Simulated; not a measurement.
# InP (F-43m) under uniaxial strain along [110], part 2 of 3

Aim: how do the optical modes of InP (F-43m) shift and split under this strain?

DFT PBE, scalar-relativistic, plane waves, PAW; PAW set soft_1.

So far. Step 4 (Tight relaxation): The forces vanish by symmetry and the pressure is 0.007 GPa, within the tolerances set. The cell now holds 26.46 Å³/atom.

The database entry behind the starting cell differs from later determinations by our own check (0.1 to 0.3 % short, probably kX units), so it need not match the best structure at ambient conditions.

In doubt: the program warns that the response may not be converged on this k-mesh (step 5), which bears on the force constants and all frequencies.

## (5) Zone-centre response at rest

The modes at rest are the reference of the series, and the response to a field gives the dielectric tensor and the Born charges.

File input.yaml:

```yaml
crystal:
  lattice:
    - [0.0, 2.9798598427, 2.9798598427]
    - [2.9798598427, 0.0, 2.9798598427]
    - [2.9798598427, 2.9798598427, 0.0]
  atoms:
    - { symbol: P, position: [0.75, 0.75, 0.75] }
    - { symbol: In, position: [0.0, 0.0, 0.0] }
kpoints:
  mp_grid: { grid: [20, 20, 20] }
hamiltonian:
  xc: pbe
  pseudopotentials: { kind: paw, paw: { folder: soft_1 } }
scf:
  occupations: { method: fixed }
output:
  eigenvalues: true
phonons:
  method: dfpt
  dielectric: true
  rigid_motions: translations
```

Started as:

```bash
$ dft run input.yaml --threads 4 --pin off --max-ram 10240MiB --backend cpu --events-out ev --progress --plain --runs-dir out
```

Numbers of over 12 decimals in the logs are rounded to 6 here.

Output:

```text
[...]
Crystal: 2 atoms, lattice volume = 52.920 Å³
Basis set: ecut = 420 eV, 1037 PW (Γ), exchange–correlation on 60×60×60 points (8 copies of the dense FFT grid, shifted against one another)
Bands: 13, of which v1, the nominal top of the filled ones, is band 9 counted from 1 (8 counted from 0)
Symmetry: 24 space group operations
k-points: 1166 of 8000 (irreducible under 4 space group operations, time reversal used)
[...]
SCF iter   1: F=—  HF=-6354.283949 eV  |F-HF|=—  |Δ(HF+E_count)|=         —  Δρ=3.29e-2  dr2=8.34e-1  ethr=3.10e-3  ⟨swp⟩=5.0  Hψ=81772  notcnv=0  defer=2212
[...]
SCF iter   8: F=-6354.076963 eV  HF=-6354.076963 eV  |F-HF|=3.27e-11  |Δ(HF+E_count)|=   1.91e-9  Δρ=3.56e-7  dr2=5.94e-11  ethr=1.00e-12  ⟨swp⟩=9.4  Hψ=123081  notcnv=0
SCF 1 converged in 8 iterations: F = -6354.076963 eV  dr2 = 5.94e-11
[...]
NSCF: frozen V_eff on 1 k-points
DFPT response loops at Γ: preconditioner auto → none (the input reference at scf.mixing.eps_inf says where Resta's filter doesn't serve); β = 0.50; Broyden in place of MSR1
── the response to a field inside a basis, on 22×22×22 k-points: an SCF that follows is theirs, and a resumed run solves both again ──
Bands: 10, of which v1, the nominal top of the filled ones, is band 9 counted from 1 (8 counted from 0)
k-points: 1012
[...]
Eigensolver: Dense (1012 Hₖ)
SCF iter   1: F=—  HF=-6354.074788 eV  |F-HF|=—  |Δ(HF+E_count)|=         —  Δρ=1.17e-4  dr2=1.18e-6  ethr=1.00e-1
[...]
SCF iter   3: F=-6354.074790 eV  HF=-6354.074790 eV  |F-HF|=2.07e-8  |Δ(HF+E_count)|=   6.34e-7  Δρ=1.14e-5  dr2=4.10e-8  ethr=1.94e-9
SCF 1 converged in 3 iterations: F = -6354.074790 eV  dr2 = 4.10e-8
[...]
WARN: field response: ε∞ stands inside a basis, on 22×22×22 points; the force constants stand on the 20×20×20 k-mesh, whose period is 10.49 times the interband length at k = (0.0000, 0.0000, 0.0000), direct gap 0.441 eV, under 14: take them and everything formed from them as unconverged, and compare with a denser kpoints.mp_grid
SCF converged after 8 iterations
Free energy (F): -6354.076963 eV
[...]
Internal energy: -6354.076963 eV  (E = F + TS)
E sigma→0 (E₀):  -6354.076963 eV
Fermi energy:    6.408152 eV
[...]
--- Band table (eV; the first three rows and the last of 1166) ---
  k-point 0: bands = [... 5 lower, -4.7771, 6.4082, 6.4082, 6.4082, 6.8490, 10.4955, 10.4955, 10.4955]
  k-point 1: bands = [... 5 lower, -4.7504, 5.9197, 6.3781, 6.3781, 7.2581, 10.4944, 10.5422, 10.5422]
  k-point 2: bands = [... 5 lower, -4.6712, 5.2211, 6.2946, 6.2946, 7.7038, 10.5389, 10.6703, 10.6703]
  k-point 1165: bands = [... 5 lower, -2.5529, 1.0107, 3.6611, 3.7166, 10.5832, 10.6937, 11.8510, 12.6141]
--- Phonons (Γ-DFPT): 2 representative perturbations + reference, on 1166 of 8000 k-points (Σ response iterations 6) ---
  k mesh reduced under 4 symmetry operations, with k and −k counted as one. Each operation leaves every solved perturbation unchanged. A smaller set is not considered because the run solves the response to a homogeneous field
  ASR residual: 9.768e-5 → 0.000e0 eV/Å²; symmetrization residual: 1.412e-6 eV/Å²
  ASR residual per site (eV/Å²): 9.77e-5 4.89e-5
  Γ frequencies (cm⁻¹): 0.00 0.00 0.00 284.13 284.13 284.13
  ε∞ (high-frequency dielectric tensor):
       11.879262     0.000000    -0.000000
        0.000000    11.879262     0.000000
       -0.000000     0.000000    11.879262
  ε⁰ (static dielectric tensor: ions relaxed, cell fixed):
       15.081916    -0.000000    -0.000000
       -0.000000    15.081916     0.000000
       -0.000000     0.000000    15.081916
  ε⁰ − ε∞ (ionic part):
        3.202653    -0.000000    -0.000000
       -0.000000     3.202653     0.000000
       -0.000000     0.000000     3.202653
  softest optical mode at Γ: 284.13 cm⁻¹; the repairs (sum rule, projections) moved no ω² at Γ by more than (0.97 cm⁻¹)²
  Born effective charges Z* (e; rows j = field, columns β = displacement):
    site 0:
        -2.60435    0.00000    0.00000
         0.00000   -2.60435   -0.00000
         0.00000   -0.00000   -2.60435
    site 1:
         2.60435   -0.00000   -0.00000
        -0.00000    2.60435    0.00000
        -0.00000    0.00000    2.60435
  Z* charge neutrality: 2.144e-4 e pre-enforcement
  solved inside a basis spanned on kpoints, on 22×22×22 k-points transformed towards the longest dipole: ε∞ is read to err by 3.6e-2, Z* by 1.4e-2 e (field_mesh: kpoints solves on kpoints); Z* is corrected for what the basis lacks
  optical modes at Γ without the LO–TO term, one row a degenerate level:
      ω (cm⁻¹)  modes    IR ((D/Å)²/amu)
        284.13      3            19.2447
  optical modes at Γ + LO–TO along q̂ = [1.0000, 0.0000, 0.0000]:
      ω (cm⁻¹)  modes    IR ((D/Å)²/amu)
        284.13      2            12.8298
        320.14      1             6.4149
  optical modes at Γ + LO–TO along q̂ = [0.0000, 1.0000, 0.0000]:
      ω (cm⁻¹)  modes    IR ((D/Å)²/amu)
        284.13      2            12.8298
        320.14      1             6.4149
  optical modes at Γ + LO–TO along q̂ = [0.0000, 0.0000, 1.0000]:
      ω (cm⁻¹)  modes    IR ((D/Å)²/amu)
        284.13      2            12.8298
        320.14      1             6.4149
```

Wall time 3 min (4 threads of Arm Neoverse V1, shared host); peak memory 3 GiB.

Reading the cycles: dr2 is the Hartree energy of the density residual (eV), the measure of convergence; HF is the Harris–Foulkes estimate of the energy, which meets the free energy F at convergence.

Numbers from this step:

```yaml
sum_rule_residual_before_enforcement: 9.77e-5 eV/Å²
miss_of_the_charge_sum_rule: 2.14e-4 e
estimated_error_of_the_dielectric_tensor: 0.03636
estimated_error_of_the_born_charges: 0.01377 e
point_group: -43m
highest_optical_mode_at_the_zone_centre_no_lo_to_term: 284.1 cm⁻¹
lowest_optical_zone_centre_mode: 284.1 cm⁻¹
mean_high_frequency_dielectric_constant: 11.88
largest_born_charge_third_of_the_trace: -2.604 e
mean_static_dielectric_constant: 15.08
top_of_the_zone_centre_spectrum_with_the_field: 320.1 cm⁻¹
```

Without the LO-TO term. Patterns of degenerate modes are one choice out of their space. The modes at Γ (shares of kinetic energy by element, %):

```
mode  frequency (cm⁻¹)  symmetry  P %  In %
   1               0.0  acoustic   21    79
   2               0.0  acoustic   21    79
   3               0.0  acoustic   21    79
   4             284.1        T2   79    21
   5             284.1        T2   79    21
   6             284.1        T2   79    21
```

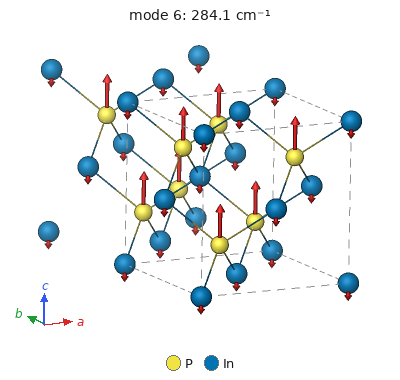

Displacement patterns of mode 6 at Γ; arrows are exaggerated. Bonds to atoms that aren't drawn are left out. 1×2×1 conventional cells are drawn. Some periodic images of atoms are drawn too.

Optical modes at the zone centre, without and with the macroscopic field of the longitudinal modes; each column is sorted by frequency, so a row need not hold one and the same mode. Modes with and without the field, by row:

```csv
rank among optical modes,no field (cm⁻¹),"q along (1, 0, 0) (cm⁻¹)"
1,284.1,284.1
2,284.1,284.1
3,284.1,320.1
```

Born charge (rows field, columns displacement) (e), principal values of the symmetric part by kind of site:

```csv
atom,atoms with these values,low,middle,high,mean
P1,1,-2.60,-2.60,-2.60,-2.60
In2,1,2.60,2.60,2.60,2.60
```

In full for P1:

```
-2.60  0.00  0.00
 0.00 -2.60  0.00
 0.00  0.00 -2.60
```

High-frequency dielectric tensor:

```
11.88  0.00  0.00
 0.00 11.88  0.00
 0.00  0.00 11.88
```

Static dielectric tensor (ions relaxed, fixed cell):

```
15.08  0.00  0.00
 0.00 15.08  0.00
 0.00  0.00 15.08
```

Transverse modes. Infrared lines, with heights relative to the strongest:

| position (cm⁻¹) | label | relative intensity |
| --- | --- | --- |
| 284 | T2 | 100 |

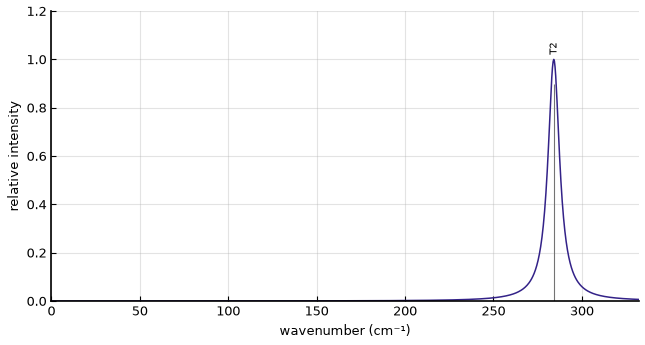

The infrared spectrum, broadened with Lorentzians of width 8 cm⁻¹; bars mark the lines.

Before it was imposed, the acoustic sum rule was missed by 9.8e-5 eV/Å² and the charge sum rule by 2.1e-4 e. Small misses are needed for a sound result but don't prove that mesh and cutoff are converged. The lowest optical mode is real, 284 cm⁻¹.

The log warns of the k mesh: “the force constants stand on the 20×20×20 k-mesh, whose period is 10.49 times the interband length at k = (0.0000, 0.0000, 0.0000), direct gap 0.441 eV, under 14: take them and everything formed from them as unconverged”. So the frequencies of this run count as unconverged too.

## (6) Relaxation of a member: uniaxial strain of +4 % along [110]

The cell takes a uniaxial strain of +4 % along [110]. The strained length and the angles are held, while the rest of the cell and the atoms relax.

File input.yaml:

```yaml
crystal:
  lattice:
    - [0.0599072774, 3.039146959, 2.9329433918]
    - [3.039146959, 0.0599072774, 2.9329433918]
    - [3.0990542363, 3.0990542363, -1.0e-10]
  atoms:
    - { symbol: P, position: [0.7523386452, 0.7523386452, 0.7476613548] }
    - { symbol: In, position: [-0.0023386452, -0.0023386452, 0.0023386452] }
  conventional_axes: [[0, 0, 1], [1, -1, 0], [1, 1, -1]]
kpoints:
  mp_grid: { grid: [20, 20, 20] }
hamiltonian:
  xc: pbe
  pseudopotentials: { kind: paw, paw: { folder: soft_1 } }
scf:
  occupations: { method: gaussian, width: 0.02 }
output:
  forces: true
  stress: true
  eigenvalues: true
relax:
  adjacent_minimum: "off"
  f_tol: 0.001
  max_steps: 60
  cell: { stress_tol: 0.01, fix: [a, angles] }
```

Output:

```text
[...]
Crystal: 2 atoms, lattice volume = 54.159 Å³
Basis set: ecut = 420 eV, 1037 PW (Γ), exchange–correlation on 60×60×60 points (8 copies of the dense FFT grid, shifted against one another)
Bands: 13, of which v1, the nominal top of the filled ones, is band 9 counted from 1 (8 counted from 0)
Symmetry: 4 space group operations
[...]
k-points: 1166 of 8000 (time reversal used)
[...]
--- Relaxed structure (3 steps of the walk, 3 accepted, 1 SCFs on fresh bases) ---
[...]
cell:  # Å, volume = 53.8610 Å³
    - [0.059830, 3.039225, 2.916668]
    - [3.039225, 0.059830, 2.916668]
    - [3.0990542363, 3.0990542363, -1.028317479811326e-10]
  atoms:
    - { symbol: P, position: [0.753079, 0.753079, 0.746921] }
    - { symbol: In, position: [-0.00307904, -0.00307904, 0.00307904] }
[key lines of the parts left out:]
SCF converged after 7 iterations
Free energy (F): -6354.056368 eV
Fermi energy:    6.406591 eV
P = ⅓ Tr σ = -1.0266 GPa (-10.266 kbar)
```

The job ended after 97 s (4 threads; peak memory 1.3 GiB).

The steps of the relaxation:

```csv
step,energy less that of the first step (eV),largest force component (eV/Å),pressure (GPa),volume (Å³)
1,0.0000,0.0520,-1.29,54.16
2,-0.0006,0.0141,-0.98,53.81
3,-0.0006,0.0008,-1.03,53.86
4*,-0.0006,0.0008,-1.03,53.86
```

Relaxation steps marked * repeat the geometry before them on a plane-wave basis chosen anew for their cell, so energy and pressure can jump there.

Forces are held to the 4 operations that the run works with; a distortion that breaks them can't arise in this run.

```csv
"conventional cell, symmetrised",before,after,change
a (Å),4.213,4.214,+0.0 %
b (Å),4.383,4.383,-0.0 %
c (Å),5.866,5.833,-0.6 %
volume (Å³/atom),27.08,26.93,-0.5 %
```

The relaxed structure:

```cif
data_structure
_symmetry_space_group_name_H-M 'P 1'
_symmetry_Int_Tables_number 1
_cell_length_a 4.2128
_cell_length_b 4.2128
_cell_length_c 4.3827
_cell_angle_alpha 58.656
_cell_angle_beta 58.656
_cell_angle_gamma 60.012
_cell_volume 53.86
loop_
_atom_site_label
_atom_site_type_symbol
_atom_site_fract_x
_atom_site_fract_y
_atom_site_fract_z
_atom_site_occupancy
P1 P 0.75308 0.75308 0.74692 1
In2 In 0.99692 0.99692 0.00308 1
```

Numbers from this step:

```
pressure          : -1.027 GPa
gap on the k-mesh : 0.2533 eV
volume per atom   : 26.93 Å³
```

The largest force component left is 0.82 meV/Å.

## (7) Modes of this member: uniaxial strain of +4 % along [110]

The zone-centre modes follow for uniaxial strain of +4 % along [110].

input.yaml, the sections that differ from step 6:

```yaml
crystal:
  lattice:
    - [0.0598295799, 3.0392246565, 2.9166675878]
    - [3.0392246565, 0.0598295799, 2.9166675878]
    - [3.0990542363, 3.0990542363, -1.0e-10]
  atoms:
    - { symbol: P, position: [0.7530790423, 0.7530790423, 0.7469209577] }
    - { symbol: In, position: [-0.0030790423, -0.0030790423, 0.0030790423] }
scf:
  occupations: { method: fixed }
output:
  eigenvalues: true
phonons:
  method: dfpt
# kpoints, hamiltonian: as in step 6
# relax: removed
```

Output:

```text
zone centre: on kpoints.mp_grid the ground state, and the responses unless they are solved on pairs of k-points, stand on 2112 of the mesh's 8000 k-points, reduced under 2 symmetry operations, with k and −k counted as one. Each operation leaves every solved displacement unchanged or reverses it
[...]
Crystal: 2 atoms, lattice volume = 53.861 Å³
Basis set: ecut = 420 eV, 1037 PW (Γ), exchange–correlation on 60×60×60 points (8 copies of the dense FFT grid, shifted against one another)
Bands: 13, of which v1, the nominal top of the filled ones, is band 9 counted from 1 (8 counted from 0)
Symmetry: 4 space group operations
k-points: 2112 of 8000 (irreducible under 2 space group operations, time reversal used)
[...]
SCF iter   1: F=—  HF=-6354.258680 eV  |F-HF|=—  |Δ(HF+E_count)|=         —  Δρ=3.22e-2  dr2=8.24e-1  ethr=3.10e-3  ⟨swp⟩=5.0  Hψ=147950  notcnv=0  defer=4099
[...]
SCF iter   9: F=-6354.056368 eV  HF=-6354.056368 eV  |F-HF|=7.28e-12  |Δ(HF+E_count)|=  2.76e-10  Δρ=2.80e-7  dr2=4.63e-11  ethr=1.00e-12  ⟨swp⟩=10.3  Hψ=209035  notcnv=0
SCF 1 converged in 9 iterations: F = -6354.056368 eV  dr2 = 4.63e-11
[...]
SCF converged after 9 iterations
Free energy (F): -6354.056368 eV
[...]
Internal energy: -6354.056368 eV  (E = F + TS)
E sigma→0 (E₀):  -6354.056368 eV
Fermi energy:    6.279952 eV
[...]
--- Band table (eV; the first three rows and the last of 2112) ---
  k-point 0: bands = [... 5 lower, -4.8707, 6.0467, 6.2436, 6.2800, 6.5332, 10.1349, 10.2746, 10.5099]
  k-point 1: bands = [... 5 lower, -4.8456, 5.5986, 6.2058, 6.2139, 6.9600, 10.1541, 10.3052, 10.5500]
  k-point 2: bands = [... 5 lower, -4.7713, 4.9112, 6.1310, 6.1312, 7.4289, 10.1961, 10.4414, 10.6580]
  k-point 2111: bands = [... 5 lower, -2.7062, 0.8915, 3.7888, 4.1445, 7.7751, 8.4050, 15.2327, 15.2678]
[...]
ASR residual: 5.734e-5 → 0.000e0 eV/Å²; symmetrization residual: 2.103e-6 eV/Å²
  ASR residual per site (eV/Å²): 5.73e-5 4.31e-5
  Γ frequencies (cm⁻¹): 0.00 0.00 0.00 270.37 274.92 283.92
  non-analytic LO–TO correction: not included (Born effective charges unavailable; polar crystals: no LO–TO splitting at Γ)
```

Elapsed: 3 min, on 4 threads; peak memory 4 GiB.

This step gave:

- sum-rule residual before enforcement: 5.73e-5 eV/Å²
- point group: mm2
- highest optical mode at the zone centre (no LO-TO term): 283.9 cm⁻¹
- lowest optical zone-centre mode: 270.4 cm⁻¹

Without the LO-TO term. Patterns of degenerate modes are one choice out of their space. The modes at Γ (shares of kinetic energy by element, %):

```
mode  frequency (cm⁻¹)  symmetry  P %  In %
   1               0.0  acoustic   21    79
   2               0.0  acoustic   21    79
   3               0.0  acoustic   21    79
   4             270.4        B2   79    21
   5             274.9        A1   79    21
   6             283.9        B1   79    21
```

Without the LO-TO term the lowest optical mode is real, 270 cm⁻¹, and the highest lies at 283.9 cm⁻¹.

## (8) Relaxation of a member: uniaxial strain of -4 % along [110]

The cell takes a uniaxial strain of -4 % along [110]. The strained length and the angles are held, while the rest of the cell and the atoms relax.

File input.yaml:

```yaml
crystal:
  lattice:
    - [-0.0605124075, 2.9211778566, 3.025454366]
    - [2.9211778566, -0.0605124075, 3.025454366]
    - [2.8606654491, 2.8606654491, 0.0]
  atoms:
    - { symbol: P, position: [0.7475030455, 0.7475030455, 0.7524969545] }
    - { symbol: In, position: [0.0024969545, 0.0024969545, -0.0024969545] }
  conventional_axes: [[0, 0, 1], [1, -1, 0], [1, 1, -1]]
kpoints:
  mp_grid: { grid: [20, 20, 20] }
hamiltonian:
  xc: pbe
  pseudopotentials: { kind: paw, paw: { folder: soft_1 } }
scf:
  occupations: { method: gaussian, width: 0.02 }
output:
  forces: true
  stress: true
  eigenvalues: true
relax:
  adjacent_minimum: "off"
  f_tol: 0.001
  max_steps: 60
  cell: { stress_tol: 0.01, fix: [a, angles] }
```

Output:

```text
[...]
Crystal: 2 atoms, lattice volume = 51.612 Å³
Basis set: ecut = 420 eV, 991 PW (Γ), exchange–correlation on 60×60×60 points (8 copies of the dense FFT grid, shifted against one another)
Bands: 13, of which v1, the nominal top of the filled ones, is band 9 counted from 1 (8 counted from 0)
Symmetry: 4 space group operations
[...]
k-points: 1166 of 8000 (time reversal used)
[...]
k-point 1165: bands = [... 5 lower, -2.5038, 0.8756, 4.3740, 4.8083, 8.4597, 9.3166, 15.4142, 16.0354]
--- Relaxed structure (3 steps of the walk, 3 accepted, 1 SCFs on fresh bases) ---
[...]
cell:  # Å, volume = 51.8772 Å³
    - [-0.060880, 2.921546, 3.040257]
    - [2.921546, -0.060880, 3.040257]
    - [2.8606654491, 2.8606654491, 0.0]
  atoms:
    - { symbol: P, position: [0.746641, 0.746641, 0.753359] }
    - { symbol: In, position: [0.00335884, 0.00335884, -0.00335884] }
[key lines of the parts left out:]
SCF converged after 6 iterations
Free energy (F): -6354.053400 eV
Fermi energy:    7.012191 eV
P = ⅓ Tr σ = 1.1994 GPa (11.994 kbar)
```

Elapsed: 95 s, on 4 threads; peak memory 1.2 GiB; 6.2 min of CPU time.

Step by step:

```
step  energy less that of the first step (eV)  largest force component (eV/Å)  pressure (GPa)  volume (Å³)
   1                                   0.0000                          0.0862            1.57        51.61
   2                                  -0.0008                          0.0044            1.15        51.91
   3                                  -0.0008                          0.0001            1.20        51.88
  4*                                  -0.0009                          0.0002            1.20        51.88
```

Relaxation steps marked * repeat the geometry before them on a plane-wave basis chosen anew for their cell, so energy and pressure can jump there.

Forces are held to the 4 operations that the run works with; a distortion that breaks them can't arise in this run.

```csv
"conventional cell, symmetrised",before,after,change
a (Å),4.046,4.046,+0.0 %
b (Å),4.217,4.218,+0.0 %
c (Å),6.051,6.081,+0.5 %
volume (Å³/atom),25.81,25.94,+0.5 %
```

Final coordinates:

```
P In
1.0
    -0.06088    2.92155    3.04026
     2.92155   -0.06088    3.04026
     2.86067    2.86067    0.00000
P In
1 1
Direct
  0.74664 0.74664 0.75336
  0.00336 0.00336 0.99664
```

Numbers from this step:

```
pressure          : 1.199 GPa
gap on the k-mesh : 0.3018 eV
volume per atom   : 25.94 Å³
```

The largest force component left is 0.15 meV/Å.

(Continued in part 3 of 3.)

[Logs are printed without paths, hosts, clocks, repeated set-up lines and the standing remarks that a program may print on its own settings, such as how far it seeks lower states.]

[Hosts, paths, dates, database ids (printed as entryN), source tags and the programs' standing remarks are cut or masked in the printed files.]
